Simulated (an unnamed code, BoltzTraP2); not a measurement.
# ThSeO: band edges against volume, part 2 of 3

Aim: follow the gap, extrema and masses of ThSeO with volume.

unnamed code; DFT LDA, scalar-relativistic, plane waves, PAW.

So far, gap on the ground-state mesh (eV): step 2 (the cell as tabulated) 0.726; step 3 (curvature at the band edges) 0.726.

## Step 4: Another volume, V/V0 1.05

Only what the input leaves free is relaxed, among it some of the cell's degrees of freedom.

The next volume of the series.

The cell differs from the one that the last finished run ended in (a 4.038 → 4.104 Å, b 4.038 → 4.104 Å, c 7.030 → 7.145 Å).

Input file input.yaml:

```yaml
crystal:
  lattice:
    - [4.1042084888, 0.0, 0.0]
    - [0.0, 4.1042084888, 0.0]
    - [0.0, 0.0, 7.1452663884]
  atoms:
    - { symbol: Th, position: [0.0, 0.5, 0.1853393609] }
    - { symbol: Th, position: [0.5, 0.0, 0.8146606391] }
    - { symbol: Se, position: [0.0, 0.5, 0.6384934241] }
    - { symbol: Se, position: [0.5, 0.0, 0.3615065759] }
    - { symbol: O, position: [0.0, 0.0, 0.0] }
    - { symbol: O, position: [0.5, 0.5, 0.0] }
kpoints:
  mp_grid: { grid: [8, 8, 4] }
hamiltonian:
  xc: lda
scf:
  occupations: { method: gaussian, width: 0.02 }
output:
  forces: true
  stress: true
  eigenvalues: true
relax:
  adjacent_minimum: "off"
  f_tol: 0.001
  max_steps: 60
  cell: { stress_tol: 0.02, fix: [volume] }
```

The run is started by

```bash
$ dft run input.yaml --threads 4 --pin off --max-ram 9216MiB --backend cpu --events-out ev --progress --plain --runs-dir out
```

Numbers of over 12 decimals in the logs are rounded to 6 here.

Log:

```text
[...]
Crystal: 6 atoms, lattice volume = 120.359 Å³
Basis set: ecut = 420 eV, 2359 PW (Γ)
Bands: 41, of which v1, the nominal top of the filled ones, is band 34 counted from 1 (33 counted from 0)
Symmetry: 16 space group operations
[...]
k-points: 45 of 256
[...]
cell:  # Å, volume = 120.3586 Å³
    - [4.039244, 0, 0.0]
    - [0, 4.039244, 0.0]
    - [0.0, 0.0, 7.376952]
  atoms:
    - { symbol: Th, position: [0, 0.5, 0.179232] }
    - { symbol: Th, position: [0.5, 0, 0.820768] }
    - { symbol: Se, position: [0, 0.5, 0.645952] }
    - { symbol: Se, position: [0.5, 0, 0.354048] }
    - { symbol: O, position: [0, 0, 0] }
    - { symbol: O, position: [0.5, 0.5, 0] }
[key lines of the parts left out:]
SCF converged after 5 iterations
Free energy (F): -37634.478481 eV
Fermi energy:    12.532736 eV
P = ⅓ Tr σ = -9.0355 GPa (-90.355 kbar)
```

The job ended after 41 s (4 threads of Arm Neoverse V2, shared host; peak memory 0.58 GiB; 2.6 min of CPU time).

The steps of the relaxation:

```csv
step,energy less that of the first step (eV),largest force component (eV/Å),pressure (GPa),volume (Å³)
1,0.0000,0.4397,-11.32,120.36
2,0.0035,0.8223,-8.73,120.36
3,-0.0272,0.1277,-10.34,120.36
4,-0.0376,0.0576,-9.54,120.36
5,-0.0385,0.0357,-9.26,120.36
6,-0.0385,0.0055,-9.21,120.36
7,-0.0385,0.0001,-9.21,120.36
8*,-0.0404,0.0009,-9.19,120.36
9,-0.0406,0.0018,-9.06,120.36
10,-0.0405,0.0426,-8.98,120.36
11,-0.0406,0.0001,-9.04,120.36
12*,-0.0407,0.0001,-9.04,120.36
```

Relaxation steps marked * repeat the geometry before them on a plane-wave basis chosen anew for their cell, so energy and pressure can jump there. Relaxation steps 2, 10 were tried and not accepted.

The run keeps the 16 symmetry operations that it works with, so distortions that break them were not tested.

| conventional cell, symmetrised | before | after | change |
| --- | --- | --- | --- |
| a (Å) | 4.104 | 4.039 | -1.6 % |
| b (Å) | 4.104 | 4.039 | -1.6 % |
| c (Å) | 7.145 | 7.377 | +3.2 % |
| volume (Å³/atom) | 20.06 | 20.06 | -0.0 % |

The atoms that moved most (Å, as changes of fractional coordinates times the final cell):

| atom | dx | dy | dz | length |
| --- | --- | --- | --- | --- |
| Se3 | 0.000 | 0.000 | 0.055 | 0.055 |
| Se4 | 0.000 | 0.000 | -0.055 | 0.055 |
| Th2 | 0.000 | 0.000 | 0.045 | 0.045 |
| Th1 | 0.000 | 0.000 | -0.045 | 0.045 |

The relaxed structure:

```cif
data_structure
_symmetry_space_group_name_H-M 'P 1'
_symmetry_Int_Tables_number 1
_cell_length_a 4.0392
_cell_length_b 4.0392
_cell_length_c 7.3770
_cell_angle_alpha 90.000
_cell_angle_beta 90.000
_cell_angle_gamma 90.000
_cell_volume 120.36
loop_
_atom_site_label
_atom_site_type_symbol
_atom_site_fract_x
_atom_site_fract_y
_atom_site_fract_z
_atom_site_occupancy
Th1 Th 0.00000 0.50000 0.17923 1
Th2 Th 0.50000 0.00000 0.82077 1
Se3 Se 0.00000 0.50000 0.64595 1
Se4 Se 0.50000 0.00000 0.35405 1
O5 O 0.00000 0.00000 0.00000 1
O6 O 0.50000 0.50000 0.00000 1
```

The relaxation ends with a largest force component of 8.4e-5 eV/Å.

## Step 5: Bands over the whole zone, V/V0 1.05

A mesh of 10×10×6 points at fixed density shows where the extrema lie and feeds the interpolation.

Input file input.yaml:

```yaml
crystal:
  lattice:
    - [4.0392444763, 0.0, 0.0]
    - [0.0, 4.0392444763, 0.0]
    - [0.0, 0.0, 7.3769522748]
  atoms:
    - { symbol: Th, position: [0.0, 0.5, 0.1792321252] }
    - { symbol: Th, position: [0.5, 0.0, 0.8207678748] }
    - { symbol: Se, position: [0.0, 0.5, 0.6459523473] }
    - { symbol: Se, position: [0.5, 0.0, 0.3540476527] }
    - { symbol: O, position: [0.0, 0.0, 0.0] }
    - { symbol: O, position: [0.5, 0.5, 0.0] }
kpoints:
  mp_grid: { grid: [8, 8, 4] }
  band_path:
    path:
      - [[0.0, 0.0, 0.0], [0.0, 0.5, 0.0], [0.5, 0.5, 0.0], [0.0, 0.0, 0.0], [0.0, 0.0, 0.5], [0.0, 0.5, 0.5], [0.5, 0.5, 0.5], [0.0, 0.0, 0.5]]
      - [[0.0, 0.5, 0.0], [0.0, 0.5, 0.5]]
      - [[0.5, 0.5, 0.0], [0.5, 0.5, 0.5]]
    npoints: 8
hamiltonian:
  xc: lda
scf:
  occupations: { method: gaussian, width: 0.01 }
  n_extra_bands: 12
output:
  eigenvalues: true
  boltztrap: { nscf_kmesh: [10, 10, 6] }
checkpoint:
  read: start.run
  write: ck
  compress: false
  write_wavefunctions: false
  write_every: 100000
```

Log:

```text
[...]
Crystal: 6 atoms, lattice volume = 120.359 Å³
Basis set: ecut = 420 eV, 2377 PW (Γ)
Bands: 46, of which v1, the nominal top of the filled ones, is band 34 counted from 1 (33 counted from 0)
Symmetry: 16 space group operations
[...]
k-points: 45 of 256
[...]
SCF iter   2: F=-37634.478481 eV  HF=-37634.478481 eV  |F-HF|=6.18e-10  |Δ(HF+E_count)|=   4.47e-8  Δρ=4.32e-7  dr2=3.68e-10  ethr=1.00e-12  ⟨swp⟩=7.0  Hψ=8728  notcnv=0
SCF 1 converged in 2 iterations: F = -37634.478481 eV  dr2 = 3.68e-10
[...]
SCF converged after 2 iterations
Free energy (F): -37634.478481 eV
[...]
Internal energy: -37634.478481 eV  (E = F + TS)
E sigma→0 (E₀):  -37634.478481 eV
Fermi energy:    12.532625 eV
[...]
--- Band table (eV; the first three rows and the last of 45) ---
  k-point 0: bands = [... 30 lower, 10.5217, 12.0366, 12.0757, 12.0757, 12.9895, 13.8919, 14.3570, 14.5434, ... 8 higher]
  k-point 1: bands = [... 30 lower, 10.6709, 11.5192, 11.8892, 11.8892, 13.1115, 13.7754, 14.3603, 14.7095, ... 8 higher]
  k-point 2: bands = [... 30 lower, 10.8739, 10.8761, 11.6512, 11.6512, 13.3224, 13.5694, 14.3638, 14.8888, ... 8 higher]
  k-point 44: bands = [... 30 lower, 10.6181, 10.6181, 10.6988, 10.6988, 14.4474, 14.4474, 14.6845, 14.6845, ... 8 higher]
```

Run time: 7.9 s. Hardware: 4 threads; peak memory 0.55 GiB.

This step gave:

| Item | Value |
| --- | --- |
| gap on the ground-state mesh | 0.9138 eV |
| direct gap on the ground-state mesh | 0.9138 eV |

Electronic bands along the path, in eV, zero at the Fermi level of the run; v1 is the highest filled band, c1 the lowest empty one:

```
    point     v4     v3     v2     v1    c1    c2    c3    c4
        Γ  -2.01  -0.50  -0.46  -0.46  0.46  1.36  1.82  2.01
        X  -2.06  -2.06  -1.57  -1.57  1.70  1.70  2.34  2.34
        M  -2.26  -2.26  -1.95  -1.95  1.78  1.78  2.22  2.22
        Γ  -2.01  -0.50  -0.46  -0.46  0.46  1.36  1.82  2.01
        Z  -1.66  -1.66  -0.88  -0.88  0.79  1.04  1.83  2.36
        R  -1.97  -1.97  -1.40  -1.40  1.85  1.85  2.32  2.32
        A  -1.92  -1.92  -1.83  -1.83  1.92  1.92  2.15  2.15
        Z  -1.66  -1.66  -0.88  -0.88  0.79  1.04  1.83  2.36
jump to X  -2.06  -2.06  -1.57  -1.57  1.70  1.70  2.34  2.34
        R  -1.97  -1.97  -1.40  -1.40  1.85  1.85  2.32  2.32
jump to M  -2.26  -2.26  -1.95  -1.95  1.78  1.78  2.22  2.22
        A  -1.92  -1.92  -1.83  -1.83  1.92  1.92  2.15  2.15
```

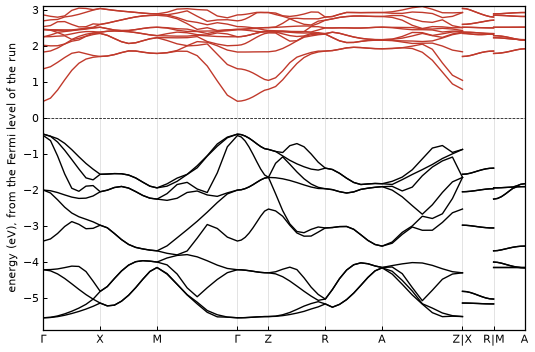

Electronic bands along the path; lines of filled and empty bands in two colours.

The path shows a direct gap of 0.91 eV (valence top at Γ, conduction bottom at Γ).

## Step 6: Curvature at the band edges, V/V0 1.05

input.yaml, the sections that differ from step 5:

```yaml
kpoints:
  mp_grid: { grid: [8, 8, 4] }
output:
  eigenvalues: true
  eigenstates:
    kpoints:
      - [0.0, 0.0, 0.0]
      - [0.005142926, 0.0, 0.0]
      - [0.0, 0.005142926, 0.0]
      - [0.0, 0.0, 0.009392627]
      - [0.003636598, 0.003636598, 0.0]
      - [0.003636598, -0.003636598, 0.0]
      - [0.003636598, 0.0, 0.00664159]
      - [0.003636598, 0.0, -0.00664159]
      [... 98 more points cut here ...]
# crystal, hamiltonian, scf, checkpoint: as in step 5
```

Log:

```text
[...]
Crystal: 6 atoms, lattice volume = 120.359 Å³
Basis set: ecut = 420 eV, 2377 PW (Γ)
Bands: 46, of which v1, the nominal top of the filled ones, is band 34 counted from 1 (33 counted from 0)
Symmetry: 16 space group operations
[...]
k-points: 45 of 256
[...]
--- Band table (eV; the first three rows and the last of 45) ---
  k-point 0: bands = [... 30 lower, 10.5217, 12.0366, 12.0757, 12.0757, 12.9895, 13.8919, 14.3570, 14.5434, ... 8 higher]
  k-point 1: bands = [... 30 lower, 10.6709, 11.5192, 11.8892, 11.8892, 13.1115, 13.7754, 14.3603, 14.7095, ... 8 higher]
  k-point 2: bands = [... 30 lower, 10.8739, 10.8761, 11.6512, 11.6512, 13.3224, 13.5694, 14.3638, 14.8888, ... 8 higher]
  k-point 44: bands = [... 30 lower, 10.6181, 10.6181, 10.6988, 10.6988, 14.4474, 14.4474, 14.6845, 14.6845, ... 8 higher]
[key lines of the parts left out:]
SCF converged after 2 iterations
Free energy (F): -37634.478481 eV
Fermi energy:    12.532625 eV
```

Run time: 6.9 s. Hardware: 4 threads; peak memory 0.59 GiB; 26 s of CPU time.

Principal masses from central differences at 0.008 and 0.03 1/Å; none where several bands meet, where no mass tensor could be fitted or where the gap at the point is too small for a parabola. Band extrema:

```
      band  point  k1  k2  k3  valleys in the zone  degeneracy  E - E_VBM (eV)  direct gap there (eV)  m1 (m_e)  m2 (m_e)  m3 (m_e)  DOS mass of one valley (m_e)  conductivity mass (m_e)  non-parabolicity (1/eV)
conduction      Γ   0   0   0                    1           1          0.9138                 0.9138     0.396     0.396      1.33                         0.594                    0.517                        -
   valence      Γ   0   0   0                    1           2               0                 0.9138         -         -         -                             -                        -                        -
```

At V/V0 = 1.05 the gap is 0.91 eV, from Γ to Γ, against 0.73 eV (Γ to Γ) at 1.

## Step 7: Another volume, V/V0 1.025

The next volume of the series.

The cell differs from the one that the last finished run ended in (a 4.039 → 4.071 Å, b 4.039 → 4.071 Å, c 7.377 → 7.088 Å).

Input file input.yaml:

```yaml
crystal:
  lattice:
    - [4.0713734143, 0.0, 0.0]
    - [0.0, 4.0713734143, 0.0]
    - [0.0, 0.0, 7.0881018084]
  atoms:
    - { symbol: Th, position: [0.0, 0.5, 0.1853393609] }
    - { symbol: Th, position: [0.5, 0.0, 0.8146606391] }
    - { symbol: Se, position: [0.0, 0.5, 0.6384934241] }
    - { symbol: Se, position: [0.5, 0.0, 0.3615065759] }
    - { symbol: O, position: [0.0, 0.0, 0.0] }
    - { symbol: O, position: [0.5, 0.5, 0.0] }
kpoints:
  mp_grid: { grid: [8, 8, 4] }
hamiltonian:
  xc: lda
scf:
  occupations: { method: gaussian, width: 0.02 }
output:
  forces: true
  stress: true
  eigenvalues: true
  write_density: true
  write_potential: true
  elf: true
  volumetric_format: npy
relax:
  adjacent_minimum: "off"
  f_tol: 0.001
  max_steps: 60
  cell: { stress_tol: 0.02, fix: [volume] }
```

Log:

```text
[...]
Crystal: 6 atoms, lattice volume = 117.493 Å³
Basis set: ecut = 420 eV, 2327 PW (Γ)
Bands: 41, of which v1, the nominal top of the filled ones, is band 34 counted from 1 (33 counted from 0)
Symmetry: 16 space group operations
[...]
k-points: 45 of 256
[...]
--- Relaxed structure (7 steps of the walk, 7 accepted, 2 SCFs on fresh bases) ---
[...]
cell:  # Å, volume = 117.4930 Å³
    - [4.037953, 0, 0]
    - [0, 4.037953, 0]
    - [0, 0, 7.205916]
  atoms:
    - { symbol: Th, position: [0, 0.5, 0.182747] }
    - { symbol: Th, position: [0.5, 0, 0.817253] }
    - { symbol: Se, position: [0, 0.5, 0.641000] }
    - { symbol: Se, position: [0.5, 0, 0.359000] }
    - { symbol: O, position: [0, 0, 0] }
    - { symbol: O, position: [0.5, 0.5, 0] }
[key lines of the parts left out:]
SCF converged after 6 iterations
Free energy (F): -37634.630787 eV
Fermi energy:    12.957188 eV
P = ⅓ Tr σ = -7.7654 GPa (-77.654 kbar)
```

Run time: 32 s. Hardware: 4 threads; peak memory 0.58 GiB.

Relaxation path:

| step | energy less that of the first step (eV) | largest force component (eV/Å) | pressure (GPa) | volume (Å³) |
| --- | --- | --- | --- | --- |
| 1 | 0.0000 | 0.2305 | -8.72 | 117.49 |
| 2 | -0.0035 | 0.4125 | -7.36 | 117.49 |
| 3 | -0.0070 | 0.1674 | -7.47 | 117.49 |
| 4 | -0.0126 | 0.0142 | -7.76 | 117.49 |
| 5 | -0.0126 | 0.0021 | -7.80 | 117.49 |
| 6 | -0.0126 | 0.0000 | -7.81 | 117.49 |
| 7* | -0.0131 | 0.0002 | -7.80 | 117.49 |
| 8 | -0.0131 | 0.0008 | -7.77 | 117.49 |
| 9* | -0.0132 | 0.0008 | -7.77 | 117.49 |

Relaxation steps marked * repeat the geometry before them on a plane-wave basis chosen anew for their cell, so energy and pressure can jump there.

Forces are held to the 16 operations that the run works with; a distortion that breaks them can't arise in this run.

```csv
"conventional cell, symmetrised",before,after,change
a (Å),4.071,4.038,-0.8 %
b (Å),4.071,4.038,-0.8 %
c (Å),7.088,7.206,+1.7 %
volume (Å³/atom),19.58,19.58,+0.0 %
```

The atoms that moved most (Å, as changes of fractional coordinates times the final cell):

```
atom     dx     dy      dz  length
 Th1  0.000  0.000  -0.019   0.019
 Th2  0.000  0.000   0.019   0.019
 Se3  0.000  0.000   0.018   0.018
 Se4  0.000  0.000  -0.018   0.018
```

The relaxed structure:

```cif
data_structure
_symmetry_space_group_name_H-M 'P 1'
_symmetry_Int_Tables_number 1
_cell_length_a 4.0380
_cell_length_b 4.0380
_cell_length_c 7.2059
_cell_angle_alpha 90.000
_cell_angle_beta 90.000
_cell_angle_gamma 90.000
_cell_volume 117.49
loop_
_atom_site_label
_atom_site_type_symbol
_atom_site_fract_x
_atom_site_fract_y
_atom_site_fract_z
_atom_site_occupancy
Th1 Th 0.00000 0.50000 0.18275 1
Th2 Th 0.50000 0.00000 0.81725 1
Se3 Se 0.00000 0.50000 0.64100 1
Se4 Se 0.50000 0.00000 0.35900 1
O5 O 0.00000 0.00000 0.00000 1
O6 O 0.50000 0.50000 0.00000 1
```

The relaxation ends with a largest force component of 7.5e-4 eV/Å.

## Step 8: Band mesh and path, V/V0 1.025

Input file input.yaml:

```yaml
crystal:
  lattice:
    - [4.0379533973, 0.0, 0.0]
    - [0.0, 4.0379533973, 0.0]
    - [0.0, 0.0, 7.2059163267]
  atoms:
    - { symbol: Th, position: [0.0, 0.5, 0.1827471691] }
    - { symbol: Th, position: [0.5, 0.0, 0.8172528309] }
    - { symbol: Se, position: [0.0, 0.5, 0.6410001389] }
    - { symbol: Se, position: [0.5, 0.0, 0.3589998611] }
    - { symbol: O, position: [0.0, 0.0, 0.0] }
    - { symbol: O, position: [0.5, 0.5, 0.0] }
kpoints:
  mp_grid: { grid: [8, 8, 4] }
  band_path:
    path:
      - [[0.0, 0.0, 0.0], [0.0, 0.5, 0.0], [0.5, 0.5, 0.0], [0.0, 0.0, 0.0], [0.0, 0.0, 0.5], [0.0, 0.5, 0.5], [0.5, 0.5, 0.5], [0.0, 0.0, 0.5]]
      - [[0.0, 0.5, 0.0], [0.0, 0.5, 0.5]]
      - [[0.5, 0.5, 0.0], [0.5, 0.5, 0.5]]
    npoints: 8
hamiltonian:
  xc: lda
scf:
  occupations: { method: gaussian, width: 0.01 }
  n_extra_bands: 12
output:
  eigenvalues: true
  boltztrap: { nscf_kmesh: [10, 10, 6] }
checkpoint:
  read: start.run
  write: ck
  compress: false
  write_wavefunctions: false
  write_every: 100000
```

Log:

```text
[...]
Crystal: 6 atoms, lattice volume = 117.493 Å³
Basis set: ecut = 420 eV, 2329 PW (Γ)
Bands: 46, of which v1, the nominal top of the filled ones, is band 34 counted from 1 (33 counted from 0)
Symmetry: 16 space group operations
[...]
k-points: 45 of 256
[...]
--- Band table (eV; the first three rows and the last of 45) ---
  k-point 0: bands = [... 30 lower, 10.7722, 12.3820, 12.5529, 12.5529, 13.3611, 14.3715, 14.8075, 15.0707, ... 8 higher]
  k-point 1: bands = [... 30 lower, 10.9354, 11.8539, 12.3531, 12.3531, 13.5059, 14.2339, 14.8116, 15.2033, ... 8 higher]
  k-point 2: bands = [... 30 lower, 11.1469, 11.1837, 12.1064, 12.1064, 13.7868, 13.9592, 14.8159, 15.3294, ... 8 higher]
  k-point 44: bands = [... 30 lower, 11.0643, 11.0643, 11.1570, 11.1570, 14.9258, 14.9258, 15.1385, 15.1385, ... 8 higher]
[key lines of the parts left out:]
SCF converged after 2 iterations
Free energy (F): -37634.630787 eV
Fermi energy:    12.957061 eV
```

Elapsed: 7.9 s, on 4 threads; peak memory 0.54 GiB; 30 s of CPU time.

The electronic bands at the labelled points (eV, zero at the Fermi level of the run; v1 is the highest filled band, c1 the lowest empty one):

| point | v4 | v3 | v2 | v1 | c1 | c2 | c3 | c4 |
| --- | --- | --- | --- | --- | --- | --- | --- | --- |
| Γ | -2.19 | -0.57 | -0.40 | -0.40 | 0.40 | 1.41 | 1.85 | 2.11 |
| X | -2.16 | -2.16 | -1.63 | -1.63 | 1.73 | 1.73 | 2.38 | 2.38 |
| M | -2.40 | -2.40 | -1.84 | -1.84 | 1.82 | 1.82 | 2.27 | 2.27 |
| Γ | -2.19 | -0.57 | -0.40 | -0.40 | 0.40 | 1.41 | 1.85 | 2.11 |
| Z | -1.81 | -1.77 | -0.85 | -0.85 | 0.83 | 1.00 | 1.86 | 2.37 |
| R | -2.05 | -2.05 | -1.47 | -1.47 | 1.87 | 1.87 | 2.36 | 2.36 |
| A | -1.89 | -1.89 | -1.80 | -1.80 | 1.97 | 1.97 | 2.18 | 2.18 |
| Z | -1.81 | -1.77 | -0.85 | -0.85 | 0.83 | 1.00 | 1.86 | 2.37 |
| jump to X | -2.16 | -2.16 | -1.63 | -1.63 | 1.73 | 1.73 | 2.38 | 2.38 |
| R | -2.05 | -2.05 | -1.47 | -1.47 | 1.87 | 1.87 | 2.36 | 2.36 |
| jump to M | -2.40 | -2.40 | -1.84 | -1.84 | 1.82 | 1.82 | 2.27 | 2.27 |
| A | -1.89 | -1.89 | -1.80 | -1.80 | 1.97 | 1.97 | 2.18 | 2.18 |

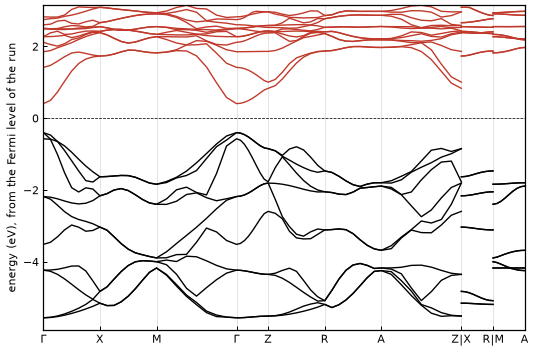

Electronic bands along the path; lines of filled and empty bands in two colours.

On this path the gap is direct, 0.81 eV, with the valence top at Γ and the conduction bottom at Γ.

## Step 9: Effective masses, V/V0 1.025

input.yaml, the sections that differ from step 8:

```yaml
kpoints:
  mp_grid: { grid: [8, 8, 4] }
output:
  eigenvalues: true
  eigenstates:
    kpoints:
      - [0.0, 0.0, 0.0]
      - [0.005141282, 0.0, 0.0]
      - [0.0, 0.005141282, 0.0]
      - [0.0, 0.0, 0.009174858]
      - [0.003635435, 0.003635435, 0.0]
      - [0.003635435, -0.003635435, 0.0]
      - [0.003635435, 0.0, 0.006487604]
      - [0.003635435, 0.0, -0.006487604]
      [... 98 more points cut here ...]
# crystal, hamiltonian, scf, checkpoint: as in step 8
```

Log:

```text
[...]
Crystal: 6 atoms, lattice volume = 117.493 Å³
Basis set: ecut = 420 eV, 2329 PW (Γ)
Bands: 46, of which v1, the nominal top of the filled ones, is band 34 counted from 1 (33 counted from 0)
Symmetry: 16 space group operations
[...]
k-points: 45 of 256
[...]
--- Band table (eV; the first three rows and the last of 45) ---
  k-point 0: bands = [... 30 lower, 10.7722, 12.3820, 12.5529, 12.5529, 13.3611, 14.3715, 14.8075, 15.0707, ... 8 higher]
  k-point 1: bands = [... 30 lower, 10.9354, 11.8539, 12.3531, 12.3531, 13.5059, 14.2339, 14.8116, 15.2033, ... 8 higher]
  k-point 2: bands = [... 30 lower, 11.1469, 11.1837, 12.1064, 12.1064, 13.7868, 13.9592, 14.8159, 15.3294, ... 8 higher]
  k-point 44: bands = [... 30 lower, 11.0643, 11.0643, 11.1570, 11.1570, 14.9258, 14.9258, 15.1385, 15.1385, ... 8 higher]
[key lines of the parts left out:]
SCF converged after 2 iterations
Free energy (F): -37634.630787 eV
Fermi energy:    12.957061 eV
```

The job ended after 7.2 s (4 threads; peak memory 0.59 GiB).

At V/V0 = 1.025 the gap is 0.81 eV, from Γ to Γ, against 0.91 eV (Γ to Γ) at 1.05.

(Continued in part 3 of 3.)

[Launcher and loader lines and one remark on files are left out of these logs.]

[Logs are printed without paths, hosts, clocks, repeated set-up lines and the standing remarks that a program may print on its own settings, such as how far it seeks lower states.]

[Hosts, paths, dates, database ids (printed as entryN), source tags and the programs' standing remarks are cut or masked in the printed files.]
